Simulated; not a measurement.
**AlBH2ClF: single-point calculation**

- system: AlBH2ClF
- method: RKS PBE0-D4/def2-TZVPP

The geometry: a frame of the PBE0-D4/def2-SVP trajectory. Figures and captions count atoms from 1; the log counts them from 0 in places.

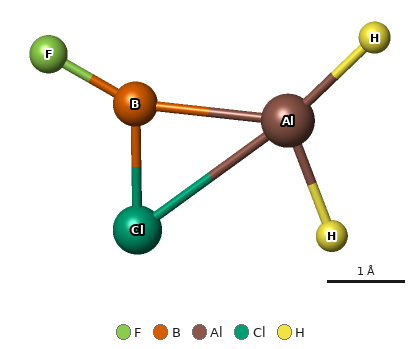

**Figure 1.** The input geometry (ball-and-stick view, seen at a tilt). Sticks mark near contacts. Bond lengths as drawn: Al–B 2.04 Å, Al–Cl 2.56 Å, Al–H 1.64 to 1.65 Å, B–Cl 1.71 Å and B–F 1.31 Å.

**Input**
```yaml
crystal:
  periodic: [false, false, false]
  atoms:
    - {symbol: F, position_ang: [-0.844907, -2.244020, 0.545372]}
    - {symbol: B, position_ang: [-0.489756, -1.052128, 0.129199]}
    - {symbol: Al, position_ang: [0.537063, 0.702923, 0.251156]}
    - {symbol: Cl, position_ang: [-0.982558, -0.505303, -1.413933]}
    - {symbol: H, position_ang: [0.410901, 1.660098, -1.075206]}
    - {symbol: H, position_ang: [1.457327, 1.329300, 1.463448]}
basis:
  gaussian: {orbitals: def2-TZVPP}
hamiltonian: {xc: pbe0, dispersion: d4}
output: {forces: true, orbitals: {seedname: orbitals}}
```

Hardware: 2 threads of Intel Xeon @ 2.50GHz, 180 GiB of memory available, shared host.

Command:
```bash
dft run in.yaml --threads 2 --pin off --events-out ev --progress --plain --max-ram 3481MiB
```

**The program's output**
```
Functional definition: PBE0
  name "PBE0"
  cite "Adamo & Barone, J. Chem. Phys. 110, 6158 (1999) doi:10.1063/1.478522"
  cite "Perdew, Burke & Ernzerhof, Phys. Rev. Lett. 77, 3865 (1996) doi:10.1103/PhysRevLett.77.3865"
  parent pbe
  parameter a = 0.25
  parameter kappa = 0.804
  parameter beta = 0.06672455060314922
  exchange = (1 - a)*pbe_x(kappa = kappa, mu = beta*pi^2/3) + a*exact_x
  correlation = pbe_c(beta = beta)
1068 factors; their error is unknown
mean field evaluation 1: about -22535.4491 eV, gradient 3.0e1 eV
mean field evaluation 2: about -22534.5584 eV, gradient 4.1e1 eV
mean field evaluation 4: about -22537.0801 eV, gradient 1.6e0 eV
mean field evaluation 8: about -22537.0856 eV, gradient 2.2e-2 eV
mean field evaluation 16: about -22537.1377 eV, gradient 1.9e-5 eV
mean field -22537.13770955 eV, -828.2245346055 hartree, gradient 1.9e-5 eV, S^2 0.000000; 0 other end points of the search recorded, 0 dependent functions left out
the calculation of the forces begins
reference -22537.13774238 eV, -828.2245358118 hartree; 23, 23 occupied and 151, 151 virtual orbitals, 1068 factors
Total energy: -22537.24031616 eV, -828.2283053286 hartree
Atom 0 at    -0.844907    -2.244020     0.545372 Å, force     0.002886     0.104859     0.088789 eV/Å
Atom 1 at    -0.489756    -1.052128     0.129199 Å, force     0.307082    -0.844976     1.085100 eV/Å
Atom 2 at     0.537063     0.702923     0.251156 Å, force     1.504496     2.004885     0.960430 eV/Å
Atom 3 at    -0.982558    -0.505303    -1.413933 Å, force    -1.800687    -0.815909    -2.518913 eV/Å
Atom 4 at     0.410901     1.660098    -1.075206 Å, force     0.301845    -0.162338     0.732109 eV/Å
Atom 5 at     1.457327     1.329300     1.463448 Å, force    -0.315623    -0.286521    -0.347514 eV/Å
Dipole moment:    -0.115948    -0.114260    -0.089263 e Å
```

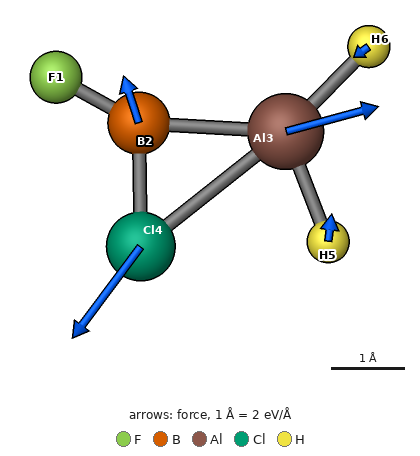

**Figure 2.** Forces on the atoms as blue arrows (ball-and-stick view, seen at a tilt; atoms are numbered from 1 in the order of the input); the smallest are left out. The largest act on Cl4 (3.20 eV/Å); Al3 (2.68 eV/Å); B2 (1.41 eV/Å). The geometry is not a stationary point of this energy.

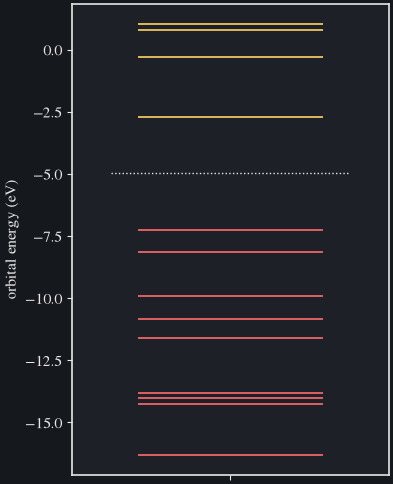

**Figure 3.** Orbital energies near the frontier; the dotted line parts filled from empty levels, and levels within 0.02 eV of each other stand side by side. Highest filled −7.24 eV, lowest empty −2.70 eV, 4.54 eV apart.

**Results in brief**

```json
{"quantity": "outcome", "value": "converged"}
{"quantity": "total energy", "value": "−22537.2403 eV"}
{"quantity": "mean-field energy", "value": "−22537.1377 eV"}
{"quantity": "dispersion energy", "value": "−0.1026 eV"}
{"quantity": "SCF solution under orbital rotations", "value": "stable"}
{"quantity": "HOMO", "value": "−7.24 eV"}
{"quantity": "LUMO", "value": "−2.70 eV"}
{"quantity": "largest force (length of the vector)", "value": "3.202 eV/Å"}
{"quantity": "dipole moment", "value": "0.89 D"}
{"quantity": "wall time", "value": "14 s (CPU time 14 s)"}
{"quantity": "peak memory", "value": "0.37 GiB"}
```
